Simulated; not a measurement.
**TiO2 (Pbcn): Ti_i (6-fold void), q = +1**

One charge state (+1) of a self-interstitial in TiO2 (Pbcn), run in a cell of 96 host atoms with 1 Ti put in.

Method: plane-wave PAW DFT, r2SCAN; relaxation and single points of a defect supercell at fixed charge in a uniform background.

### 1. Starting point

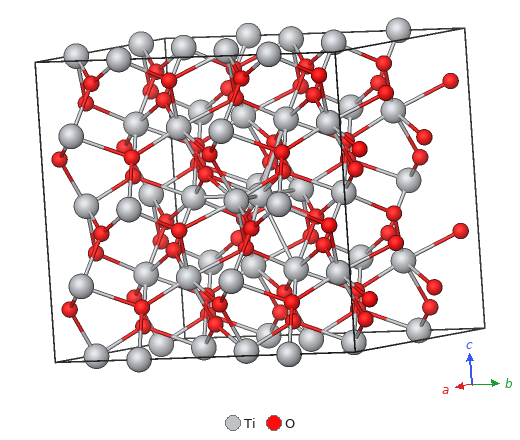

The cell as given, slightly off an axis (titanium light grey, oxygen red). Some periodic images of atoms are drawn too.

The cell holds 97 atoms: 33 Ti and 64 O. Its edges and angles: a = 9.092 Å, b = 11.028 Å, c = 9.789 Å, α = 90.0°, β = 90.0°, γ = 90.0°. It derives from TiO2 (space group Pbcn). Nearest the centre at fractional (0.000, 0.309, 0.375): Ti97 at 0.00 Å, O57 at 1.97 Å, O12 at 1.97 Å, O55 at 1.97 Å, O6 at 1.97 Å, O65 at 2.04 Å, O8 at 2.04 Å, Ti1 at 2.30 Å. The cell carries charge +1.

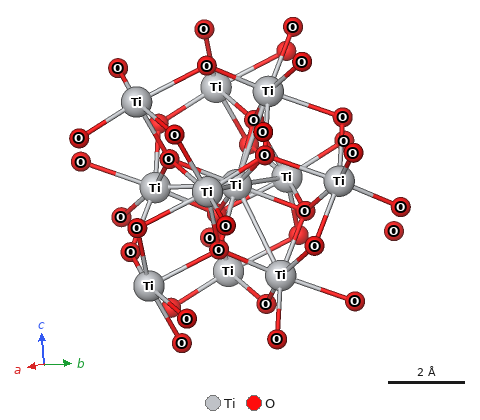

The atoms within 5 Å of the centre. Bonds to atoms that aren't drawn are left out.

Known beforehand: the electronic dielectric constant, (8.12, 6.56, 7.66), and the static one, (96.87, 32.60, 88.34), computed on the host (DFPT, PBEsol, on the r2SCAN cell), and a cell off the functional's own equilibrium shifts the ionic part.

The cell's shortest repeat is 9.1 Å.

The total moment is held at 1 μB.

### 2. Relaxation, r2SCAN

Each atom starts 0.05 Å or so off its site in a random direction: a symmetric start keeps its symmetry, and would miss off-centre moves and Jahn–Teller distortions. Forces are taken at one point at (¼, ¼, ¼). The cell holds 1 electron fewer than the neutral one, with a uniform background that keeps it neutral on the whole. The electron count is odd, so at least one spin is unpaired; this run locks the moment at 1 μB.

Input file qp1_M1.relax/input.yaml:

```yaml
crystal:
  lattice:
    - [4.54609151, 0.0, 0.0]
    - [0.0, 5.51384227, 0.0]
    - [0.0, 0.0, 4.89463554]
  atoms:
    - { symbol: Ti, position: [0.5, 0.67581718, 0.75] }
    - { symbol: Ti, position: [0.0, 0.82418282, 0.25] }
    - { symbol: Ti, position: [0.5, 0.32418282, 0.25] }
    - { symbol: Ti, position: [0.0, 0.17581718, 0.75] }
    - { symbol: O, position: [0.72887119, 0.61816223, 0.08083418] }
    - { symbol: O, position: [0.22887119, 0.88183777, 0.91916582] }
    - { symbol: O, position: [0.77112881, 0.88183777, 0.58083418] }
    - { symbol: O, position: [0.27112881, 0.61816223, 0.41916582] }
    - { symbol: O, position: [0.72887119, 0.38183777, 0.58083418] }
    - { symbol: O, position: [0.22887119, 0.11816223, 0.41916582] }
    - { symbol: O, position: [0.77112881, 0.11816223, 0.08083418] }
    - { symbol: O, position: [0.27112881, 0.38183777, 0.91916582] }
  supercell: [2, 2, 2]
  defects: [{ interstitial: { symbol: Ti, position: [0.0, 0.308589, 0.375] } }]
total_charge: 1
basis:
  ecutwfc: 500
  xc_grid: 2
hamiltonian:
  xc: r2scan
  pseudopotentials: { kind: paw, paw: { folder: soft_1 } }
kpoints:
  mp_grid: { grid: [1, 1, 1], shift: [0.25, 0.25, 0.25] }
magnetization:
  spin_polarized: true
  initial_magnetization: 1
  spin_locking: { lock_magnetization: hard }
scf:
  occupations: { method: fixed }
  max_iter: 100
output:
  forces: true
  charged_corrections: { epsilon: [8.12, 6.56, 7.66], static_epsilon: [96.87, 32.6, 88.34] }
relax:
  f_tol: 0.02
  max_steps: 80
  random_displacement: { amplitude: 0.05, seed: 7646 }
checkpoint:
  write: "../qp1_M1.relax.run"
  compress: false
  write_wavefunctions: true
  write_every: 100000
```

On the command line:

```console
$ dft run input.yaml --threads 32 --pin off --max-ram 56524MiB --backend cuda --events-out ev --progress --plain --runs-dir out --max-vram 78GiB
```

The log of the run:

```text
Warning: This run holds its total moment fixed (magnetization.spin_locking.lock_magnetization: hard) and mixes its density by anderson or broyden (scf.mixing.algorithm, typed or taken by auto). Slabs  [...]
Engine: dft, aarch64-unknown-linux-gnu
[...]
Pseudopotential: Ti, paw, valence charge 12, recommended cutoff 500 eV (meta_gga), soft_1/Ti.paw
Pseudopotential: O, paw, valence charge 6, recommended cutoff 500 eV (meta_gga), soft_1/O.paw
Functional definition: r2SCAN
[...]
Crystal: 97 atoms, lattice volume = 981.528 Å³
Basis set: ecut = 500 eV, 24899 PW (Γ), exchange–correlation on 144×162×144 points (8 copies of the dense FFT grid, shifted against one another)
Bands: 487, of which v1, the nominal top of the filled ones, is band 390 counted from 1 (389 counted from 0)
[...]
spin=Collinear: Resta preconditioning applied to the charge; magnetization (m = ρ↑ − ρ↓) channel mixes plain (no charge-response kernel on spin).
SCF iter   2: F=—  HF=-119192.760032 eV  |F-HF|=—  |Δ(HF+E_count)|=    9.95e0  Δρ=2.94e-2 (↑2.84e-2 ↓2.94e-2)  dr2=3.07e1  dr2_τ=1.01e0  dr2_m=2.33e-1  M=1.000 μB ∫|m|=1.322 μB  β_m=1.20  ethr=3.10e-3 [...]
[...]
SCF iter  13: F=-119194.570370 eV  HF=-119194.570367 eV  |F-HF|=2.91e-6  |Δ(HF+E_count)|=   1.35e-5  Δρ=1.95e-5 (↑1.94e-5 ↓1.95e-5)  dr2=7.68e-6  dr2_τ=2.05e-7  dr2_m=7.36e-8  M=1.000 μB ∫|m|=1.285 μB [...]
SCF 1 converged in 13 iterations: F = -119194.570370 eV  dr2 = 7.68e-6
[...]
relax step   1: F+E_penalty+E_count = -119194.57036966 eV  Δ(F+E_penalty+E_count) = +0.000e0 eV  max|allowed force component| = 6.730e0 eV/Å  Δτ_max = 0.0000 Å  (13 SCF iters, dr2 threshold 1.00e-5 eV [...]
[...]
relax step   8: F+E_penalty+E_count = -119199.18122447 eV  Δ(F+E_penalty+E_count) = -4.416e-4 eV  max|allowed force component| = 1.293e-2 eV/Å  Δτ_max = 0.0053 Å  (9 SCF iters, accepted)
[...]
SCF converged after 2 iterations
[...]
```

Run time: 14 s. Hardware: 1 × NVIDIA GB200 with 32 threads of Arm Neoverse V2, shared host; peak memory 2.9 GiB; 48 s of CPU time.

Relaxation path:

```
step  energy less that of the first step (eV)  largest force component (eV/Å)
   1                                   0.0000                          6.7301
   2                                  -3.6711                          2.7200
   3                                  -4.4973                          0.5132
   4                                  -4.5534                          0.5545
   5                                  -4.6017                          0.1442
   6                                  -4.6055                          0.1094
   7                                  -4.6104                          0.0223
   8                                  -4.6109                          0.0129
```

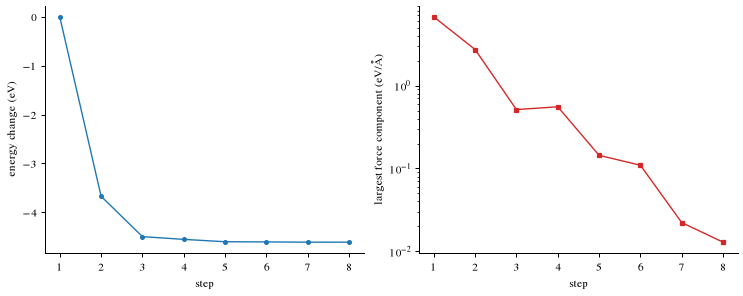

Energy and largest force along the relaxation.

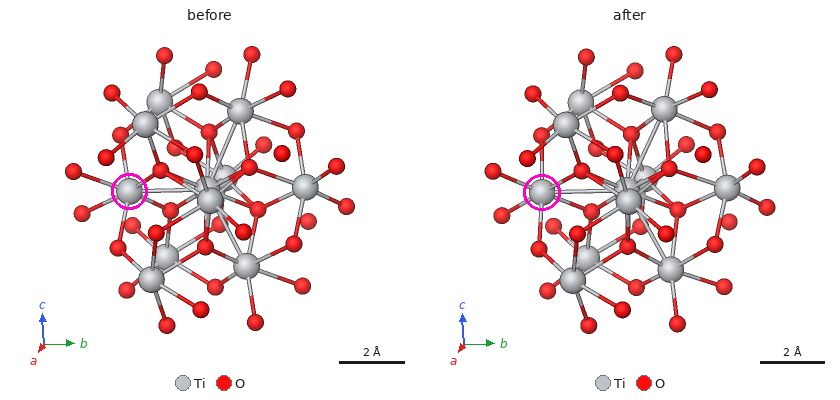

Before and after: the atoms that start within 5 Å of the centre. Ti4, which moves most, is ringed if it is among them. Bonds to atoms that aren't drawn are left out.

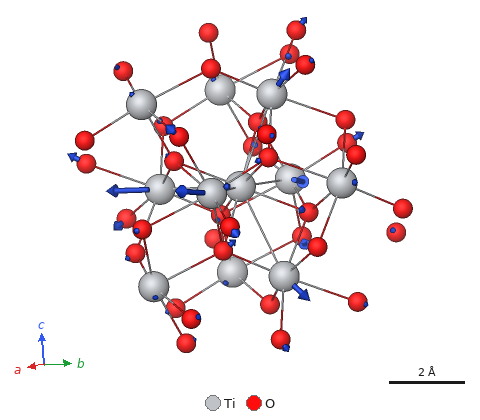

Displacements in the relaxation from the typed sites near the centre, exaggerated, the mean shift taken out; the longest in the cell stands for 0.28 Å. Bonds to atoms that aren't drawn are left out.

The atoms that moved most (Å, from the sites as typed, ahead of the random displacement, the mean shift of all atoms taken out):

```
atom      dx      dy      dz  length
 Ti4   0.001  -0.279   0.000   0.279
Ti49  -0.255  -0.057  -0.036   0.263
 Ti1   0.251  -0.053   0.034   0.259
 Ti2  -0.020   0.094  -0.099   0.137
Ti14   0.019   0.094   0.097   0.137
 O56  -0.068  -0.019  -0.057   0.091
Ti50  -0.035   0.046  -0.068   0.090
 O17   0.069  -0.019   0.053   0.089
```

The largest force component ends at 0.0129 eV/Å, within the tolerance of 0.02 eV/Å. The energy fell by 4.61 eV, counted from the randomly displaced start.

Neighbours of Ti97 at the end:

```
atom  distance (Å)
 O12         1.960
 O57         1.961
 O55         1.983
  O6         1.985
 O65         1.994
  O8         1.996
Ti49         2.545
 Ti1         2.546
```

### 3. Single point

Defect states can disperse in a cell of this size, so the energy is taken again at a 2×2×2 shifted mesh, on the relaxed structure. This run also reports how far each state near the gap is spread, and the spin density at the nuclei.

The sampling is now a 2×2×2 shifted mesh.

Input file qp1_M1.point/input.yaml:

```yaml
crystal:
  checkpoint: "../qp1_M1.relax.run"
  host: checkpoint
total_charge: 1
basis:
  ecutwfc: 500
  xc_grid: 2
hamiltonian:
  xc: r2scan
  pseudopotentials: { kind: paw, paw: { folder: soft_1 } }
kpoints:
  mp_grid: { grid: [2, 2, 2], shift: [0.5, 0.5, 0.5] }
magnetization:
  spin_polarized: true
  initial_magnetization: 1
  spin_locking: { lock_magnetization: hard }
scf:
  occupations: { method: fermi_dirac, width: 0.01 }
  max_iter: 100
output:
  forces: true
  eigenvalues: true
  charged_corrections:
    epsilon: [8.12, 6.56, 7.66]
    static_epsilon: [96.87, 32.6, 88.34]
    defect_position: [0.0, 0.308589, 0.375]
  eigenstates: { localisation: true }
  populations: true
  efg: {}
checkpoint:
  read: "../qp1_M1.relax.run"
  write: "../qp1_M1.point.run"
  compress: false
  write_wavefunctions: false
  write_every: 100000
```

The log of the run:

```text
[...]
crystal.checkpoint: the structure is that of <dir>, a `relax` run, at its step 8: its result, under r2scan at a charge of 1 e; 97 atoms read, 0 with a starting moment; crystal.structure_sha256 for thi [...]
[...]
Crystal: 97 atoms, lattice volume = 981.528 Å³
Basis set: ecut = 500 eV, 24899 PW (Γ), exchange–correlation on 144×162×144 points (8 copies of the dense FFT grid, shifted against one another)
[...]
SCF iter   1: F=—  HF=-119199.187938 eV  |F-HF|=—  |Δ(HF+E_count)|=         —  Δρ=2.28e-4 (↑2.28e-4 ↓1.57e-4)  dr2=1.62e-3  dr2_τ=1.59e-5  dr2_m=7.44e-5  M=1.000 μB ∫|m|=1.328 μB  β_m=1.20  ethr=3.48e [...]
[...]
SCF 1 converged in 11 iterations: F = -119199.194986 eV  dr2 = 2.70e-9
[...]
SCF converged after 11 iterations
[...]
--- Löwdin populations: 97 sites ---
[...]
spilling = 0.003203 (of n_electrons = 779.000000)
[...]
```

Wall time 13 s (1 × NVIDIA GB200 with 32 threads); peak memory 3.7 GiB; 3.1 min of CPU time.

Under r2SCAN at a 2×2×2 shifted mesh the largest force component on this structure is 0.04 eV/Å.

From eigenstates.tsv, first k-point; energies on the run's zero. The participation number counts the atoms that a state is spread over, of 97; bands count from 0.

```
spin  band  energy (eV)  occupation  participation  largest share on  share
down   383        8.588        1.00           45.4               O24   0.06
down   384        8.608        1.00           42.6               O53   0.05
down   385        8.632        1.00           44.2               O78   0.05
down   386        8.650        1.00           41.0               O43   0.05
down   387        8.718        1.00           56.0               O21   0.03
down   388       11.495        1.00           11.3              Ti97   0.22
down   389       12.049        0.00           34.4              Ti25   0.06
down   390       12.060        0.00           29.8              Ti88   0.06
down   391       12.100        0.00           37.1              Ti50   0.05
down   392       12.109        0.00           39.5              Ti85   0.06
down   393       12.139        0.00           34.4              Ti40   0.05
  up   384        8.608        1.00           42.8               O53   0.06
  up   385        8.632        1.00           44.8               O78   0.05
  up   386        8.650        1.00           41.4               O43   0.05
  up   387        8.718        1.00           56.0               O21   0.03
  up   388       11.297        1.00            9.0              Ti97   0.22
  up   389       11.713        1.00           12.2              Ti97   0.18
  up   390       12.040        0.00           33.2              Ti25   0.07
  up   391       12.041        0.00           33.5              Ti26   0.06
  up   392       12.075        0.00           39.6              Ti75   0.05
  up   393       12.110        0.00           39.3              Ti13   0.05
  up   394       12.118        0.00           37.8              Ti87   0.05
```

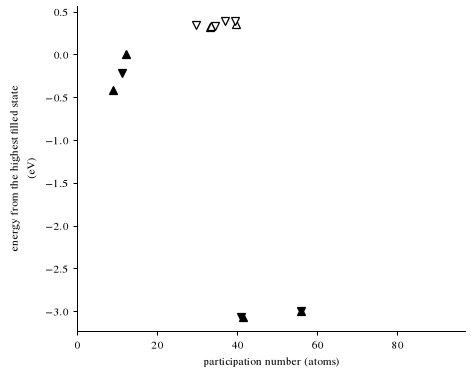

States next to the filling edge at the first k-point: energy against spread. Filled marks are occupied, open marks empty; triangles up and down are the spins.

Under r2SCAN at the first k-point of a 2×2×2 shifted mesh, the highest filled state is spin up, spread over 12 of 97 atoms, and the lowest empty one, 0.33 eV above it, is spin up, spread over 33 of 97 atoms.

The largest moments in the atoms' spheres: Ti4 0.30, Ti97 0.16, Ti14 0.07, Ti2 0.06, Ti15 0.02, Ti51 0.02 μB.

Isotropic hyperfine couplings from the contact spin densities (Fermi contact term with core polarisation, no dipolar part), the largest:

```
atom  isotope  distance from the centre (Å)  contact spin density (e/Å³)  A (MHz)
 Ti4     47Ti                          2.71                       -0.390     14.6
Ti97     47Ti                          0.04                       -0.200      7.5
Ti14     47Ti                          2.83                       -0.114      4.3
 Ti2     47Ti                          2.83                       -0.100      3.7
 O10      17O                          3.38                      -0.0180      1.6
 O71      17O                          3.38                      -0.0180      1.6
 O65      17O                          1.99                      -0.0171      1.5
  O8      17O                          2.00                      -0.0149      1.3
Ti25     47Ti                          5.71                      -0.0342      1.3
Ti73     47Ti                          5.70                      -0.0336      1.3
```

From the caveats of place-levels on the r2SCAN run of this state at a 2×2×2 shifted mesh, each cut to its opening words:

- charge +1 (1 μB): it parts from the run at its places by a charge that spreads by about 4.3 Å along one vector (1.9 Å or more is wide), by its potential at epsilon [8.12, 6.56, [...]
- charge +1 (1 μB): its displacements don't fall off away from the defect: farther atoms stand 0.017 Å off the host's places
- charge +1 (1 μB): flagged: stability check not made

### 4. What came out

```yaml
charge: +1
total_moment: 1.00 μB, locked in the input
energy_gained_in_the_first_finished_relaxation_of_this_state_as_set_up: 4.61 eV, from the start as set up
largest_displacement_from_the_places_given_at_the_start: 0.28 Å
neighbours_of_ti97: O 1.96, O 1.96, O 1.98, O 1.98, O 1.99, O 2.00 Å
highest_filled_state_at_the_first_k_point: spin up, spread over 12 of 97 atoms
lowest_empty_state_at_the_first_k_point: 0.33 eV above it, spin up, spread over 33 of 97 atoms
largest_moment_in_an_atom_s_sphere: 0.30 μB on Ti4
```

At charge +1 the cell relaxes by 4.61 eV from its start (a figure that depends in part on that start) in its first finished relaxation; after the last one (r2SCAN) atoms stand up to 0.28 Å from the places given at the start; at the first k-point the highest filled state is spread over 12 of 97 atoms and the lowest empty one lies 0.33 eV above it. place-levels (r2SCAN) holds charge +1 at 1 μB, and puts (+2/+1) at 2.93 eV and (+1/0) at 3.09 eV above the valence top, with a gap of 3.05 eV. The energy fell by 4.611 eV from the randomly displaced start; against the sites as typed, Ti4 ends farthest off, by 0.28 Å, once the mean shift is taken out. Against a neutral run at the same places, place-levels reads the difference in charge as wide (4.26 Å where it is widest against the cell, wide from 1.91 Å); the carrier so read can be that of either run. Keep in mind: r2SCAN makes the gap too small and tends to spread out bound carriers.

[Logs are printed without paths, hosts, clocks, repeated set-up lines and the standing remarks that a program may print on its own settings, such as how far it seeks lower states.]

[Hosts, paths, dates, database ids (printed as entryN), source tags and the programs' standing remarks are cut or masked in the printed files.]

[A defect's name tells the site on which it was built; relaxed atoms can leave that site.]

[For some hosts the program warned that the k-mesh of the response run may be too coarse for force constants and the static dielectric constant; such warnings are not shown here.]
